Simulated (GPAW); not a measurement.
# Cost against accuracy in the optics of SiNi3, part 2 of 2

How far do the settings move the optical read-outs of SiNi3? The cell comes from an older database entry, whose edges can differ from later determinations, mostly by under a per cent.

GPAW 26.7.0; DFT, PBE, plane-wave PAW (GPAW data sets), scalar-relativistic, RPA, optical limit.

So far. Step 4 (Fewer bands): The most distinct maxima of the Im ε (base run) lie at 1.04 and 1.38 eV, the highest at 1.04 eV.

The database entry behind the starting cell differs from later determinations by our own check (an axis about 0.9 % long against later determinations), so it need not match the best structure at ambient conditions.

### Step 7. Coarser mesh, 6×6×6

A change of the response mesh tests the sum over the zone.

This step: DFT, PBE, plane-wave PAW (GPAW data sets), scalar-relativistic, bands at fixed density (GPAW 26.7.0).

Input file nscf.py:

```python
from ase.dft.bandgap import bandgap
from gpaw import GPAW, FermiDirac

calc = GPAW('gs.gpw').fixed_density(kpts={'size': (6, 6, 6), 'gamma': True}, nbands=56, convergence={'bands': 50},
                                    occupations=FermiDirac(0.05), txt='nscf.txt')
print('gap (eV)', bandgap(calc, output=None)[0])
print('direct gap (eV)', bandgap(calc, direct=True, output=None)[0])
print('top band over the Fermi level (eV)', min(calc.get_eigenvalues(kpt=k)[49] for k in range(len(calc.get_ibz_k_points()))) - calc.get_fermi_level())
calc.write('full.gpw', mode='all')
```

On the command line:

```
$ OMP_NUM_THREADS=1 python nscf.py
```

Numbers of over 12 decimals in the logs are rounded to 6 here.

Output:

```text
Diagonalizing LCAO Hamiltonian
Converting LCAO to pw mode
convergence criteria:
- Maximum integral of absolute [eigenst]ate change: 4e-08 eV^2 / valence electron
maximum number of iterations: 150

SCF iterations
|iter     |      energy | eigst |  dens |  magmom |
|iter:   1||             | +2.62 |       |  +0.0002|
|iter:   2||             | +1.62 |       |  +0.0002|
|iter:   3||             | +0.48 |       |  +0.0002|
[...]
|iter:  10||             | -6.37 |       |  +0.0002|
|iter:  11||             | -7.20 |       |  +0.0002|
|iter:  12||             | -7.77c|       |  +0.0002|
SCF steps: 12
  __  _  _
 | _ |_)|_||  |
 |__||  | ||/\| - 26.7.0

Versions:
  Python: 3.12.14
  ASE:    3.29.0
  Numpy:  2.5.5
  Scipy:  1.18.1
  Libxc:  7.0.0

Input parameters:
  mode=PW(ecut=500.0),
  convergence={'bands': 50},
  gpts=array([20, 20, 20]),
  kpts=MonkhorstPack(size=(6, 6, 6), gamma=True),
  maxiter=150,
  nbands=56,
  occupations=Occupations(name='fermi-dirac', width=0.05, fixmagmom=False),
  parallel={},
  xc=XC(name='PBE')

--- standard output ---
gap (eV) 0.0
direct gap (eV) 0.0
top band over the Fermi level (eV) 25.716165
```

It took 51 s on 1 thread of Intel Xeon Platinum 8375C at 2.90GHz (Ice Lake), shared host; peak memory 0.21 GiB.

### Step 8. Dielectric function on the coarser mesh, 6×6×6

The spectrum is a sum over the zone, so the mesh is the first thing to converge.

This step: DFT, PBE, plane-wave PAW (GPAW data sets), scalar-relativistic, RPA, optical limit (GPAW 26.7.0).

Input file df.py:

```python
from gpaw.response.df import DielectricFunction

df = DielectricFunction('full.gpw', frequencies={'type': 'nonlinear', 'domega0': 0.03, 'omega2': 8},
                        ecut=50,
                        eta=0.05,
                        nbands=50,
                        rate=0.03,
                        txt='df.txt')
for direction in ['x']:
    df.get_dielectric_function(xc='RPA', direction=direction, filename=f'df_{direction}.csv')
```

On the command line:

```
$ OMP_NUM_THREADS=1 python df.py
```

Output:

```text
Using integrator: PointIntegrator
NonLinearFrequencyDescriptor(from 0.000 to 96.040 eV, 537 points)
Nonperiodic BCs:  [False False False]
Using integrator: PointIntegrator
NonLinearFrequencyDescriptor(from 0.000 to 96.040 eV, 537 points)
Nonperiodic BCs:  [False False False]
Using integrator: PointIntegrator

Calculating chi0 body with:
    Ground state adapter containing:
    Number of spins: 2
    Number of kpoints: 216
    Number of irreducible kpoints: 20
    Number of completely occupied states: 22
    Number of partially occupied states: 28

[...]
Integral kind: spectral function wings

Calculating drude chi0 with:
    Number of frequency points:537
    Plasma frequency decay rate: 0.03 eV

    Ground state adapter containing:
    Number of spins: 2
    Number of kpoints: 216
    Number of irreducible kpoints: 20
    Number of completely occupied states: 22
    Number of partially occupied states: 28

Symmetries of q_c:
    Direct symmetries (Uq -> q): 48
    Indirect symmetries (TUq -> q): 0
In total 48 allowed symmetries.

20 groups of equivalent kpoints. 90.740741% reduction.

Integral kind: intraband
Plasma frequency:
[[1.33+0.j 0.  +0.j 0.  +0.j]
 [0.  +0.j 1.33+0.j 0.  +0.j]
 [0.  +0.j 0.  +0.j 1.33+0.j]]
```

Run time: 19 s. Hardware: 1 thread; peak memory 0.25 GiB.

The sum runs over mesh points 0.30 Å⁻¹ apart with no interpolation, so peaks are partly noise of the mesh, and the Drude plasma energy, a sum over the Fermi surface, isn't converged.

The Im ε has structure finer than the step of the table below, so its rows give means over 1 eV, whole bins alone (the curve runs from 0.305 to 15.0 eV). Peaks (eV: height): base run 1.0: 89.6, 1.4: 65.7; dielectric function on the coarser mesh, 6×6×6 0.7: 91.8, 1.1: 112, 1.8: 46.2.

The runs together. Table of Im ε by photon energy; means over each step:

```
photon energy (eV)  base run  dielectric function on the coarser mesh, 6×6×6
                 1      50.4                                            56.9
                 2      25.4                                            25.2
                 3      8.60                                            8.78
                 4      7.85                                            8.22
                 5      9.12                                            8.06
                 6      8.05                                            9.00
                 7      5.85                                            5.42
                 8      4.72                                            4.22
                 9      4.15                                            4.76
                10      3.32                                            3.14
                11      2.26                                            2.02
                12      1.58                                            1.88
                13      1.68                                            1.66
                14      1.26                                            1.23
```

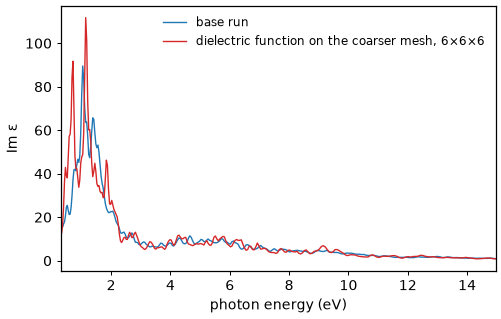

Im ε against photon energy.

### Step 9. Summary of results

In words: The carriers' damping of 0.03 eV is typed, not computed; it shapes the response at the lowest energies. The magnetic state comes from one start and need not be the lowest. In this version of GPAW the matrix elements of the optical limit are incomplete, which can lower ε − 1 by up to a tenth where first-row anions or d states rule, and shift it by more in d metals. GPAW's carrier term has the form −ωp²/(ω + i·rate)², which damps like twice the rate and fails at low energy, so the curves leave the lowest energies out. In the base run the sum runs over mesh points 0.18 Å⁻¹ apart with no interpolation, so peaks are partly noise of the mesh, and the Drude plasma energy, a sum over the Fermi surface, isn't converged.

[Machine, clock and banner lines and Python warnings are left out of the logs.]

[Logs are printed without paths, hosts, clocks, repeated set-up lines and the standing remarks that a program may print on its own settings, such as how far it seeks lower states.]

[Hosts, paths, dates, database ids (printed as entryN), source tags and the programs' standing remarks are cut or masked in the printed files.]
